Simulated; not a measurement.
# Counting the atoms in a cell of SrTe

SrTe (space group Fm3̄m, No. 225), a = 6.707 Å. This is the relaxed structure, by r²SCAN.

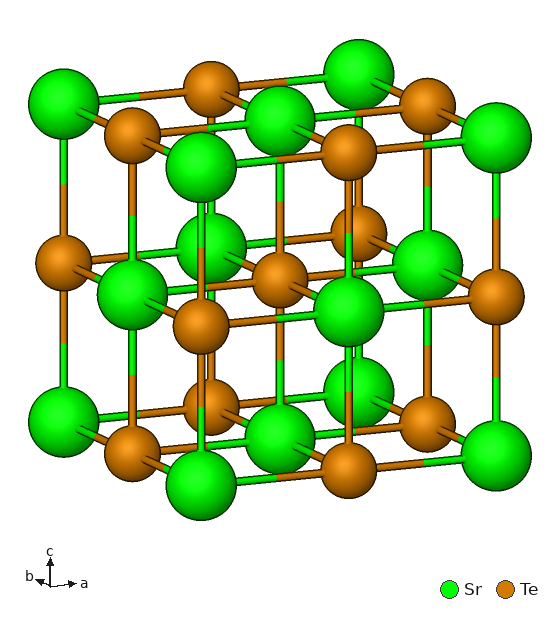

The picture shows more atoms than one cell owns: a corner is shared by eight cells, an edge by four and a face by two. That gives:

| element | place | drawn | share of each | atoms |
| --- | --- | --- | --- | --- |
| Sr | at a corner | 8 | 1/8 | 1 |
| Sr | on a face | 6 | 1/2 | 3 |
| Te | on an edge | 12 | 1/4 | 3 |
| Te | inside | 1 | 1 | 1 |

So the cell holds 4 Sr and 4 Te, which is four formula units of SrTe.

Its volume is 301.69 Å³ and the atoms in it weigh 860.88 u, so the density is 860.88 × 1.6605 / 301.69 = 4.74 g/cm³.

The run (cell relaxation, r2SCAN, SrTe, 2 atoms, k-mesh 7×7×7, cutoff 500 eV) took 6.3 s on 4 threads of Arm Neoverse V1, shared host.
